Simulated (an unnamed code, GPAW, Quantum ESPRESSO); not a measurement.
# Simulated XPS, UPS and emission spectra of Mg, part 4 of 7

What would valence photoemission of Mg look like, and what sets its shape?

unnamed code, Quantum ESPRESSO 7.5 and GPAW 26.7.0; DFT, PBE, plane-wave PAW, default files, scalar-relativistic (the session's first sound run).

So far. Step 3 (With PBEsol): Of the bands kept, 4 cross the Fermi level on this path. Step 4 (The same cell in Quantum ESPRESSO): The run ends at a pressure of 0.70 GPa.

### Step 6. Projected DOS and spectra

Level of this step: DFT, PBE, plane waves, ultrasoft GBRV pseudopotentials, scalar-relativistic (Quantum ESPRESSO).

projwfc.x splits the states by atom and shell, which the spectra need, since each shell has its own cross section.

Input file projwfc.in:

```
&projwfc
  prefix = 'pes'
  outdir = './tmp'
  filpdos = 'pes'
  ngauss = 0
  degauss = 0.00735
  DeltaE = 0.05
  Emin = -22.47
  Emax = 17.53
/
```

On the command line:

```
$ OMP_NUM_THREADS=1 mpirun -n 4 projwfc.x -nk 4 -in projwfc.in > projwfc.out
```

The log of the run:

```text
[banner, memory and clock lines left out]
Program PROJWFC v.7.5 starts

          URL

     ./tmp/pes.save/

     IMPORTANT: XC functional enforced from input :
     Exchange-correlation= PBE
                           (   1   4   3   4   0   0   0)
     Any further DFT definition will be discarded
     Please, verify this is what you really want

     G-vector sticks info

     Gaussian broadening (read from input): ngauss,degauss=   0    0.007350

     Calling projwave ....

  Problem Sizes
  natomwfc =           20
  nbnd     =           32
  nkstot   =          148
  npwx     =         2638
  nkb      =           76

     Atomic states used for projection
     (read from pseudopotential files):

     state #   1: atom   1 (Mg ), wfc  1 (l=0 m= 1)
     state #   2: atom   1 (Mg ), wfc  2 (l=1 m= 1)
     state #   3: atom   1 (Mg ), wfc  2 (l=1 m= 2)
     state #   4: atom   1 (Mg ), wfc  2 (l=1 m= 3)
     state #   5: atom   1 (Mg ), wfc  3 (l=0 m= 1)
     state #   6: atom   2 (Mg ), wfc  1 (l=0 m= 1)
     state #   7: atom   2 (Mg ), wfc  2 (l=1 m= 1)
     state #   8: atom   2 (Mg ), wfc  2 (l=1 m= 2)
     state #   9: atom   2 (Mg ), wfc  2 (l=1 m= 3)
     state #  10: atom   2 (Mg ), wfc  3 (l=0 m= 1)
     state #  11: atom   3 (Mg ), wfc  1 (l=0 m= 1)
     state #  12: atom   3 (Mg ), wfc  2 (l=1 m= 1)
     state #  13: atom   3 (Mg ), wfc  2 (l=1 m= 2)
     state #  14: atom   3 (Mg ), wfc  2 (l=1 m= 3)
     state #  15: atom   3 (Mg ), wfc  3 (l=0 m= 1)
     state #  16: atom   4 (Mg ), wfc  1 (l=0 m= 1)
     state #  17: atom   4 (Mg ), wfc  2 (l=1 m= 1)
     state #  18: atom   4 (Mg ), wfc  2 (l=1 m= 2)
     state #  19: atom   4 (Mg ), wfc  2 (l=1 m= 3)
     state #  20: atom   4 (Mg ), wfc  3 (l=0 m= 1)

 k =   0.0000000000  0.0000000000  0.0000000000
==== e(   1) =   -70.42989 eV ====
     psi = 0.454*[#   1]+0.454*[#  11]+0.040*[#   6]+0.040*[#  16]+0.003*[#  10]
          +0.003*[#  20]+0.003*[#   5]+0.003*[#  15]
    |psi|^2 = 1.000
==== e(   2) =   -70.42940 eV ====
     psi = 0.497*[#   1]+0.497*[#  11]+0.003*[#   5]+0.003*[#  15]
    |psi|^2 = 1.000
==== e(   3) =   -70.42449 eV ====
     psi = 0.497*[#   6]+0.497*[#  16]+0.003*[#  10]+0.003*[#  20]
    |psi|^2 = 1.000
==== e(   4) =   -70.42401 eV ====
     psi = 0.456*[#   6]+0.456*[#  16]+0.042*[#   1]+0.042*[#  11]+0.001*[#   5]
          +0.001*[#  15]
    |psi|^2 = 1.000
==== e(   5) =   -37.21703 eV ====
     psi = 0.291*[#   2]+0.291*[#  12]+0.209*[#   7]+0.209*[#  17]
    |psi|^2 = 1.000
==== e(   6) =   -37.20235 eV ====
     psi = 0.499*[#   2]+0.499*[#  12]
    |psi|^2 = 1.000
==== e(   7) =   -37.19665 eV ====
     psi = 0.499*[#   7]+0.499*[#  17]
    |psi|^2 = 1.000
==== e(   8) =   -37.18737 eV ====
     psi = 0.208*[#   3]+0.208*[#   4]+0.208*[#  13]+0.208*[#  14]+0.042*[#   8]
          +0.042*[#   9]+0.042*[#  18]+0.042*[#  19]
    |psi|^2 = 1.000
==== e(   9) =   -37.18737 eV ====
     psi = 0.208*[#   3]+0.208*[#   4]+0.208*[#  13]+0.208*[#  14]+0.042*[#   8]
          +0.042*[#   9]+0.042*[#  18]+0.042*[#  19]
    |psi|^2 = 1.000
==== e(  10) =   -37.18620 eV ====
     psi = 0.250*[#   3]+0.250*[#   4]+0.250*[#  13]+0.250*[#  14]
    |psi|^2 = 1.000
==== e(  11) =   -37.18620 eV ====
     psi = 0.250*[#   3]+0.250*[#   4]+0.250*[#  13]+0.250*[#  14]
    |psi|^2 = 1.000
==== e(  12) =   -37.18186 eV ====
     psi = 0.291*[#   7]+0.291*[#  17]+0.209*[#   2]+0.209*[#  12]
    |psi|^2 = 1.000
==== e(  13) =   -37.18156 eV ====
     psi = 0.250*[#   8]+0.250*[#   9]+0.250*[#  18]+0.250*[#  19]
    |psi|^2 = 1.000
==== e(  14) =   -37.18156 eV ====
     psi = 0.250*[#   8]+0.250*[#   9]+0.250*[#  18]+0.250*[#  19]
    |psi|^2 = 1.000
==== e(  15) =   -37.18039 eV ====
     psi = 0.208*[#   8]+0.208*[#   9]+0.208*[#  18]+0.208*[#  19]+0.042*[#   3]
          +0.042*[#   4]+0.042*[#  13]+0.042*[#  14]
    |psi|^2 = 1.000
==== e(  16) =   -37.18039 eV ====
     psi = 0.208*[#   8]+0.208*[#   9]+0.208*[#  18]+0.208*[#  19]+0.042*[#   3]
          +0.042*[#   4]+0.042*[#  13]+0.042*[#  14]
    |psi|^2 = 1.000
[...]
psi = 0.246*[#   5]+0.246*[#  10]+0.246*[#  15]+0.246*[#  20]+0.004*[#   1]
          +0.004*[#   6]+0.004*[#  11]+0.004*[#  16]
[...]
psi = 0.492*[#  10]+0.492*[#  20]+0.003*[#   6]+0.003*[#  16]
[...]
psi = 0.492*[#   5]+0.492*[#  15]+0.003*[#   1]+0.003*[#  11]
[...]
psi = 0.244*[#   5]+0.244*[#  10]+0.244*[#  15]+0.244*[#  20]
[...]
psi = 0.003*[#   5]+0.003*[#  15]
[...]
psi = 0.003*[#  10]+0.003*[#  20]
[...]
k =   0.0000000000  0.0000000000  0.0513109902
[...]
psi = 0.457*[#   1]+0.457*[#  11]+0.038*[#   6]+0.038*[#  16]+0.003*[#  10]
          +0.003*[#  20]+0.003*[#   5]+0.003*[#  15]
[...]
psi = 0.494*[#   1]+0.494*[#  11]+0.003*[#   6]+0.003*[#  16]+0.003*[#   5]
          +0.003*[#  15]
[...]
psi = 0.494*[#   6]+0.494*[#  16]+0.004*[#   1]+0.004*[#  11]+0.002*[#  10]
          +0.002*[#  20]
[...]
psi = 0.459*[#   6]+0.459*[#  16]+0.040*[#   1]+0.040*[#  11]+0.001*[#   5]
          +0.001*[#  15]
[...]
psi = 0.292*[#   2]+0.292*[#  12]+0.208*[#   7]+0.208*[#  17]
[...]
psi = 0.383*[#   2]+0.383*[#  12]+0.116*[#   7]+0.116*[#  17]
[...]
psi = 0.383*[#   7]+0.383*[#  17]+0.116*[#   2]+0.116*[#  12]
[...]
psi = 0.210*[#   3]+0.210*[#   4]+0.210*[#  13]+0.210*[#  14]+0.040*[#   8]
          +0.040*[#   9]+0.040*[#  18]+0.040*[#  19]
[...]
psi = 0.210*[#   3]+0.210*[#   4]+0.210*[#  13]+0.210*[#  14]+0.040*[#   8]
          +0.040*[#   9]+0.040*[#  18]+0.040*[#  19]
[...]
psi = 0.245*[#   3]+0.245*[#   4]+0.245*[#  13]+0.245*[#  14]+0.005*[#   8]
          +0.005*[#   9]+0.005*[#  18]+0.005*[#  19]
[...]
psi = 0.245*[#   3]+0.245*[#   4]+0.245*[#  13]+0.245*[#  14]+0.005*[#   8]
          +0.005*[#   9]+0.005*[#  18]+0.005*[#  19]
[...]
psi = 0.292*[#   7]+0.292*[#  17]+0.208*[#   2]+0.208*[#  12]
[...]
psi = 0.245*[#   8]+0.245*[#   9]+0.245*[#  18]+0.245*[#  19]+0.005*[#   3]
          +0.005*[#   4]+0.005*[#  13]+0.005*[#  14]
[...]
+0.005*[#   4]+0.005*[#  13]+0.005*[#  14]
[...]
+0.040*[#   4]+0.040*[#  13]+0.040*[#  14]
[...]
+0.040*[#   4]+0.040*[#  13]+0.040*[#  14]
[...]
+0.003*[#   7]+0.003*[#  17]
[...]
+0.027*[#  17]+0.021*[#   8]+0.021*[#   9]+0.021*[#  18]+0.021*[#  19]
          +0.006*[#   2]+0.006*[#  12]
[...]
+0.017*[#   4]+0.017*[#  13]+0.017*[#  14]+0.005*[#   2]+0.005*[#  12]
          +0.004*[#   7]+0.004*[#  17]
[...]
+0.035*[#   4]+0.035*[#  13]+0.035*[#  14]+0.015*[#   7]+0.015*[#  17]
          +0.013*[#   2]+0.013*[#  12]
[...]
k =   0.0000000000  0.0641500299 -0.1539329707
[...]
+0.092*[#  17]+0.072*[#   2]+0.072*[#  12]+0.008*[#   8]+0.008*[#   9]
          +0.008*[#  18]+0.008*[#  19]
[...]
+0.092*[#  17]+0.072*[#   2]+0.072*[#  12]+0.008*[#   8]+0.008*[#   9]
          +0.008*[#  18]+0.008*[#  19]
[...]
+0.062*[#   4]+0.062*[#  13]+0.062*[#  14]+0.028*[#   8]+0.028*[#   9]
          +0.028*[#  18]+0.028*[#  19]
[...]
+0.062*[#   4]+0.062*[#  13]+0.062*[#  14]+0.028*[#   8]+0.028*[#   9]
          +0.028*[#  18]+0.028*[#  19]
[...]
+0.028*[#   4]+0.028*[#  13]+0.028*[#  14]+0.008*[#   7]+0.008*[#  17]
          +0.008*[#   2]+0.008*[#  12]
[...]
+0.028*[#   4]+0.028*[#  13]+0.028*[#  14]+0.008*[#   7]+0.008*[#  17]
          +0.008*[#   2]+0.008*[#  12]
[...]
k =   0.0000000000  0.1283000598  0.0000000000
[...]
+0.040*[#   9]+0.040*[#  18]+0.040*[#  19]+0.002*[#   7]+0.002*[#  17]

[...]
+0.065*[#  17]+0.002*[#   8]+0.002*[#   9]+0.002*[#  18]+0.002*[#  19]

[...]
psi = 0.003*[#   5]+0.003*[#  15]
[...]
psi = 0.003*[#  10]+0.003*[#  20]
[...]
psi = 0.001*[#  10]+0.001*[#  20]
[...]
k =   0.0000000000  0.1283000598  0.0513109902
[...]
+0.003*[#  13]+0.003*[#  14]
[...]
+0.003*[#  18]+0.003*[#  19]
[...]
+0.002*[#   2]+0.002*[#  12]
[...]
k =   0.0000000000  0.1283000598  0.1026219804
[...]
psi = 0.001*[#   5]+0.001*[#  15]
[...]
k =   0.0000000000  0.1283000598 -0.1539329707
[...]
k =   0.0000000000  0.1924500897  0.0000000000
[...]
psi = 0.002*[#   5]+0.002*[#  15]
[...]
psi = 0.002*[#  10]+0.002*[#  20]
[...]
psi = 0.003*[#   5]+0.003*[#  15]
[...]
psi = 0.002*[#  10]+0.002*[#  20]
[...]
k =   0.0000000000  0.1924500897  0.0513109902
[...]
psi = 0.001*[#  10]+0.001*[#  20]
[...]
k =   0.0000000000  0.1924500897  0.1026219804
[...]
k =   0.0000000000  0.1924500897 -0.1539329707
[...]
k =   0.0000000000  0.2566001197  0.0000000000
[...]
k =   0.0000000000  0.2566001197  0.0513109902
[...]
k =   0.0000000000  0.2566001197  0.1026219804
[...]
k =   0.0000000000  0.2566001197 -0.1539329707
[...]
k =   0.0000000000  0.3207501496  0.0000000000
[...]
+0.009*[#   9]+0.009*[#  18]+0.009*[#  19]
[...]
+0.056*[#   4]+0.056*[#  13]+0.056*[#  14]
[...]
+0.001*[#   6]+0.001*[#  11]+0.001*[#  16]
[...]
==== e(  25)
[... cut ...]
351*[#  12]+0.057*[#   8]+0.057*[#   9]+0.057*[#  18]
          +0.057*[#  19]+0.034*[#   7]+0.034*[#  17]
[...]
+0.081*[#   9]+0.081*[#  18]+0.081*[#  19]
[...]
+0.050*[#   4]+0.050*[#  13]+0.050*[#  14]
[...]
+0.131*[#  19]+0.052*[#   7]+0.052*[#  17]
[...]
+0.079*[#   9]+0.079*[#  18]+0.079*[#  19]
[...]
psi = 0.104*[#   5]+0.104*[#  15]
[...]
psi = 0.125*[#  10]+0.125*[#  20]
[...]
psi = 0.010*[#  10]+0.010*[#  20]
[...]
psi = 0.100*[#  10]+0.100*[#  20]
[...]
psi = 0.010*[#  10]+0.010*[#  20]
[...]
k =   0.2222222222  0.5132002393  0.0513109902
[...]
+0.001*[#  15]
[...]
+0.001*[#  20]
[...]
psi = 0.050*[#  10]+0.050*[#  20]
[...]
psi = 0.019*[#  10]+0.019*[#  20]
[...]
k =   0.2222222222  0.5132002393  0.1026219804
[...]
+0.001*[#  15]
[...]
+0.001*[#  20]
[...]
psi = 0.018*[#  10]+0.018*[#  20]
[...]
k =   0.2222222222  0.5132002393 -0.1539329707
[...]
+0.001*[#  15]
[...]
+0.001*[#  15]
[...]
+0.001*[#  20]
[...]
+0.001*[#  20]
[...]
psi = 0.184*[#   3]+0.184*[#   4]+0.184*[#  13]+0.184*[#  14]+0.048*[#   8]
          +0.048*[#   9]+0.048*[#  18]+0.048*[#  19]+0.030*[#   7]+0.030*[#  17]
          +0.005*[#   2]+0.005*[#  12]
[...]
psi = 0.184*[#   3]+0.184*[#   4]+0.184*[#  13]+0.184*[#  14]+0.048*[#   8]
          +0.048*[#   9]+0.048*[#  18]+0.048*[#  19]+0.030*[#   7]+0.030*[#  17]
          +0.005*[#   2]+0.005*[#  12]
[...]
psi = 0.191*[#   2]+0.191*[#  12]+0.123*[#   8]+0.123*[#   9]+0.123*[#  18]
          +0.123*[#  19]+0.028*[#   3]+0.028*[#   4]+0.028*[#  13]+0.028*[#  14]
          +0.007*[#   7]+0.007*[#  17]
[...]
psi = 0.191*[#   2]+0.191*[#  12]+0.123*[#   8]+0.123*[#   9]+0.123*[#  18]
          +0.123*[#  19]+0.028*[#   3]+0.028*[#   4]+0.028*[#  13]+0.028*[#  14]
          +0.007*[#   7]+0.007*[#  17]
[...]
psi = 0.139*[#   8]+0.139*[#   9]+0.139*[#  18]+0.139*[#  19]+0.136*[#   7]
          +0.136*[#  17]+0.046*[#   2]+0.046*[#  12]+0.020*[#   3]+0.020*[#   4]
          +0.020*[#  13]+0.020*[#  14]
[...]
psi = 0.139*[#   8]+0.139*[#   9]+0.139*[#  18]+0.139*[#  19]+0.136*[#   7]
          +0.136*[#  17]+0.046*[#   2]+0.046*[#  12]+0.020*[#   3]+0.020*[#   4]
          +0.020*[#  13]+0.020*[#  14]
[...]
psi = 0.253*[#   7]+0.253*[#  17]+0.085*[#   2]+0.085*[#  12]+0.042*[#   8]
          +0.042*[#   9]+0.042*[#  18]+0.042*[#  19]+0.039*[#   3]+0.039*[#   4]
          +0.039*[#  13]+0.039*[#  14]
[...]
psi = 0.253*[#   7]+0.253*[#  17]+0.085*[#   2]+0.085*[#  12]+0.042*[#   8]
          +0.042*[#   9]+0.042*[#  18]+0.042*[#  19]+0.039*[#   3]+0.039*[#   4]
          +0.039*[#  13]+0.039*[#  14]
[...]
|psi|^2 = 0.108
==== e(  25) =     8.47101 eV ====
     psi = 0.078*[#  10]+0.078*[#  20]+0.063*[#   5]+0.063*[#  15]
    |psi|^2 = 0.283
==== e(  26) =     8.47101 eV ====
     psi = 0.078*[#  10]+0.078*[#  20]+0.063*[#   5]+0.063*[#  15]
    |psi|^2 = 0.283
==== e(  27) =    10.39149 eV ====
     psi = 0.024*[#   5]+0.024*[#  15]+0.010*[#  10]+0.010*[#  20]
    |psi|^2 = 0.068
==== e(  28) =    10.39149 eV ====
     psi = 0.024*[#   5]+0.024*[#  15]+0.010*[#  10]+0.010*[#  20]
    |psi|^2 = 0.068
==== e(  29) =    11.74477 eV ====
     psi = 0.035*[#  10]+0.035*[#  20]+0.031*[#   5]+0.031*[#  15]
    |psi|^2 = 0.132
==== e(  30) =    11.74477 eV ====
     psi = 0.035*[#  10]+0.035*[#  20]+0.031*[#   5]+0.031*[#  15]
    |psi|^2 = 0.132
==== e(  31) =    13.73903 eV ====
     psi = 0.016*[#  10]+0.016*[#  20]+0.013*[#   5]+0.013*[#  15]
    |psi|^2 = 0.059
==== e(  32) =    13.73903 eV ====
     psi = 0.016*[#  10]+0.016*[#  20]+0.013*[#   5]+0.013*[#  15]
```

Numbers from this step:

```yaml
share_of_occupied_states_in_no_projected_shell: 0.2784 of the occupied states in the window
dos_at_the_fermi_level: 1.711 states/eV/cell
```

This run's widths, added to any smearing of the DOS itself: Gaussian 0.15 eV, Lorentzian 0.2 eV plus 0.05 an eV of depth. The intensity by binding energy, zero at the Fermi level; values in % of the maximum within 13 eV:

```tsv
binding energy (eV)	21.2 eV	60 eV	600 eV	1486.7 eV	5950 eV
-1	2.91	3.38	2.95	2.84	2.77
0	38.2	51.3	39.4	36.3	34.7
1	74.1	93.0	75.8	71.3	68.9
2	93.1	95.9	93.4	92.4	91.5
3	99.3	93.0	98.8	99.9	99.9
4	90.7	81.5	89.9	91.6	91.9
5	73.7	65.2	73.0	74.6	75.0
6	50.7	44.6	50.1	51.3	51.6
7	15.2	13.4	15.1	15.4	15.5
8	3.23	2.91	3.21	3.27	3.28
```

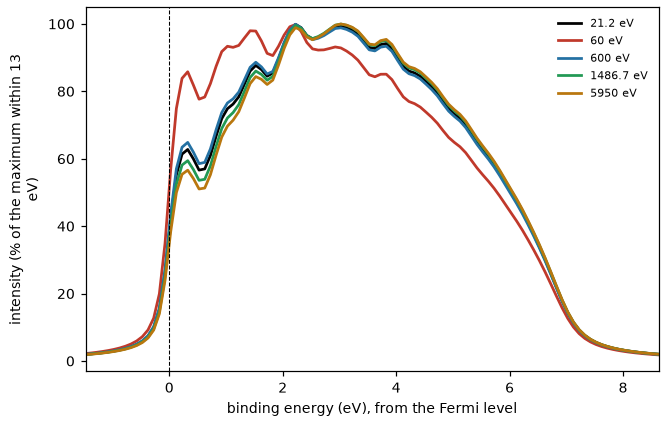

Intensity against binding energy.

Maxima picked by a test of local sharpness, so broad peaks and shoulders can be missing; peaks within 0.45 eV of a curve's cut are left out. Valence peaks, by row:

```tsv
photon energy (eV)	binding energy (eV)	height (% of the maximum within 13 eV)	main shell	its share (%)
21.2	3.8	94.35	Mg 3s	99.23
21.2	3	99.46	Mg 3s	98.41
21.2	2.25	100	Mg 3s	96.84
21.2	1.55	87.72	Mg 3s	93.87
21.2	0.3005	62.99	Mg 3s	87.23
60	3.8	85.3	Mg 3s	95.94
60	2.95	93.22	Mg 3s	91.62
60	2.2	100	Mg 3s	84.34
60	1.45	98.31	Mg 3s	72.03
60	1.05	93.41	Mg 3s	63.8
60	0.3005	86.18	Mg 3s	55.74
600	3.8	93.56	Mg 3s	98.96
600	3	98.92	Mg 3s	97.86
600	2.25	100	Mg 3s	95.77
600	1.5	88.65	Mg 3s	91.55
600	0.3005	65.1	Mg 3s	83.47
1487	3.8	95.26	Mg 3s	99.62
1487	3	100	Mg 3s	99.22
1487	2.25	99.72	Mg 3s	98.44
1487	1.55	86.11	Mg 3s	96.94
1487	0.3005	59.65	Mg 3s	93.38
5950	3.8	95.57	Mg 3s	99.93
5950	3	100	Mg 3s	99.85
5950	2.25	99.09	Mg 3s	99.7
5950	1.55	84.51	Mg 3s	99.39
5950	0.3005	56.82	Mg 3s	98.65
```

Spectra as before, but with a recipe of its own (widths, and in some runs the light), which changes peak heights and what is resolved: Gaussian 0.15 eV, Lorentzian 0.2 eV plus 0.05 times the binding energy, linear light, analyser at 0°, Fermi edge at 300 K; some photon energies differ too.

[end of part 4 of 7]

[Logs are printed without paths, hosts, clocks, repeated set-up lines and the standing remarks that a program may print on its own settings, such as how far it seeks lower states.]

[Hosts, paths, dates, database ids (printed as entryN), source tags and the programs' standing remarks are cut or masked in the printed files.]

[Maps of the electrostatic potential energy from the unnamed code leave out the sawtooth potential of an applied field or a dipole correction, so their vacuum need not be flat; work functions include it.]

[Peak lists hold at most the 14 tallest peaks of each spectrum; further lines can be left out.]
